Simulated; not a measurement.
## Si2H7ClO3F2: single-point calculation

The run: single-point calculation of Si2H7ClO3F2. Method and program: RKS PBE0-D4/def2-TZVPP.

The geometry is the reactant side of a reaction. The reaction was set up to form Si1–O8, H7–O10 and O2–H9 and to break Si1–O2, H7–O8 and H9–O10 (atoms counted from 1 in the order of the input); sticks are drawn by distance alone. The geometry comes from this level: PBE0-D4/def2-TZVP.

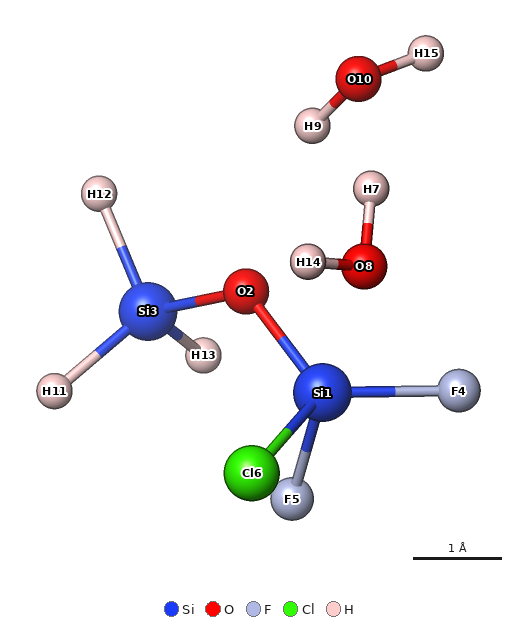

*The structure (ball-and-stick view, seen at a tilt; atoms are numbered from 1 in the order of the input).*

Bond lengths as drawn: Cl–Si 2.07 Å, F–Si 1.59 to 1.62 Å, H–O 0.96 to 1.00 Å, H–Si 1.48 to 1.49 Å and O–Si 1.65 to 1.66 Å.

## Input
```yaml
crystal:
  periodic: [false, false, false]
  atoms:
    - {symbol: Si, position_ang: [-1.322201, 0.313925, 0.327488]}
    - {symbol: O, position_ang: [0.127871, 0.228136, -0.458133]}
    - {symbol: Si, position_ang: [0.475580, 0.770181, -1.992027]}
    - {symbol: F, position_ang: [-2.031207, -1.080169, 0.611580]}
    - {symbol: F, position_ang: [-2.217636, 0.718332, -0.963361]}
    - {symbol: Cl, position_ang: [-1.791262, 2.024201, 1.395320]}
    - {symbol: H, position_ang: [0.464995, -0.788624, 1.793239]}
    - {symbol: O, position_ang: [-0.293881, -0.173253, 1.988356]}
    - {symbol: H, position_ang: [1.450236, -1.192342, 0.195709]}
    - {symbol: O, position_ang: [1.665493, -1.613651, 1.040973]}
    - {symbol: H, position_ang: [0.163496, 2.211582, -2.122805]}
    - {symbol: H, position_ang: [1.937787, 0.554088, -2.145304]}
    - {symbol: H, position_ang: [-0.243781, -0.022232, -3.015745]}
    - {symbol: H, position_ang: [0.043208, 0.610295, 2.434159]}
    - {symbol: H, position_ang: [1.571100, -2.560669, 0.910650]}
basis:
  gaussian: {orbitals: def2-TZVPP}
hamiltonian: {xc: pbe0, dispersion: d4}
output: {orbitals: {seedname: orbitals}}
```

Hardware: 4 CPU threads and a GPU, shared host.

Launched with:
```bash
dft run in.yaml --threads 4 --pin off --events-out ev --progress --plain --max-ram 66560MiB --backend cuda --devices 0, --max-vram 37GiB
```

## Log
```
Functional definition: PBE0
  name "PBE0"
  cite "Adamo & Barone, J. Chem. Phys. 110, 6158 (1999) doi:10.1063/1.478522"
  cite "Perdew, Burke & Ernzerhof, Phys. Rev. Lett. 77, 3865 (1996) doi:10.1103/PhysRevLett.77.3865"
  parent pbe
  parameter a = 0.25
  parameter kappa = 0.804
  parameter beta = 0.06672455060314922
  exchange = (1 - a)*pbe_x(kappa = kappa, mu = beta*pi^2/3) + a*exact_x
  correlation = pbe_c(beta = beta)
2085 factors; their error is unknown
mean field evaluation 1: about -39947.1892 eV, gradient 8.9e1 eV
mean field evaluation 2: about -39934.5303 eV, gradient 1.2e2 eV
mean field evaluation 4: about -39958.5107 eV, gradient 5.7e0 eV
mean field evaluation 8: about -39958.5580 eV, gradient 8.0e-2 eV
mean field evaluation 16: about -39958.6563 eV, gradient 1.3e-4 eV
mean field -39958.65631127 eV, -1468.4535344890 hartree, gradient 4.1e-5 eV, S^2 0.000000; 0 other end points of the search recorded, 0 dependent functions left out
reference -39958.65634777 eV, -1468.4535358304 hartree; 47, 47 occupied and 332, 332 virtual orbitals, 2085 factors
Total energy: -39959.01007915 eV, -1468.4665352189 hartree
```

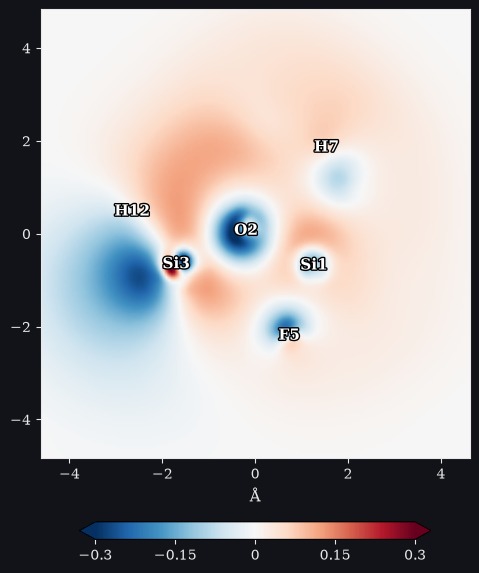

*One frontier orbital on the plane of atoms O2, Si3 and H12 (values in Å⁻³ᐟ²; the overall sign is arbitrary).*

The LUMO, at −0.32 eV. By Hirshfeld shares it lies mainly on Si3 (30 %), H15 (10 %) and H9 (10 %).

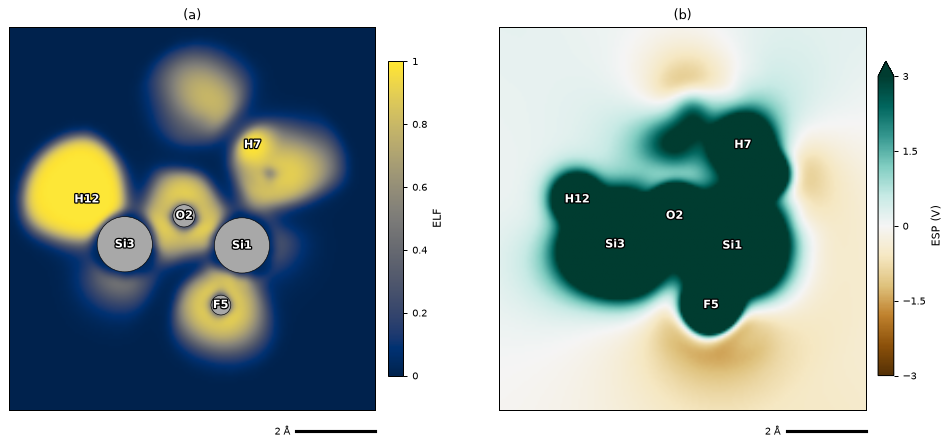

*(a) electron localisation function; (b) molecular electrostatic potential on the plane of atoms O2, Si3 and H12. Grey discs, where drawn, cover atomic cores.*

Si–H (1.49 Å): the ELF climbs to about 1 towards the hydrogen, as it does in any bond to H.

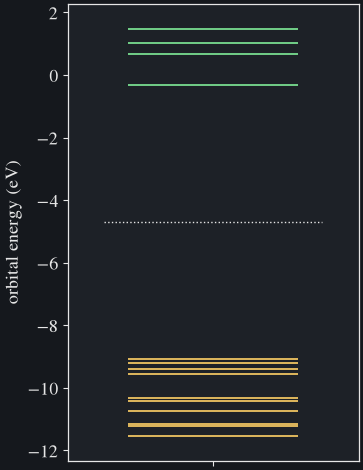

*Orbital energies near the frontier; the dotted line parts filled from empty levels, and levels within 0.02 eV of each other stand side by side.*

Highest filled −9.08 eV, lowest empty −0.32 eV, 8.76 eV apart.

## Summary

```json
{"quantity": "outcome", "value": "converged"}
{"quantity": "total energy", "value": "−39959.0101 eV"}
{"quantity": "mean-field energy", "value": "−39958.6563 eV"}
{"quantity": "dispersion energy", "value": "−0.3537 eV"}
{"quantity": "SCF solution under orbital rotations", "value": "stable"}
{"quantity": "HOMO", "value": "−9.08 eV"}
{"quantity": "LUMO", "value": "−0.32 eV"}
{"quantity": "wall time", "value": "6 s (CPU time 6.5 s)"}
{"quantity": "peak memory", "value": "0.92 GiB"}
```

Hardware used: one NVIDIA H100 GPU, with 4 threads of AMD EPYC 7R13. The machine and GPU were shared, and the program was a development build.
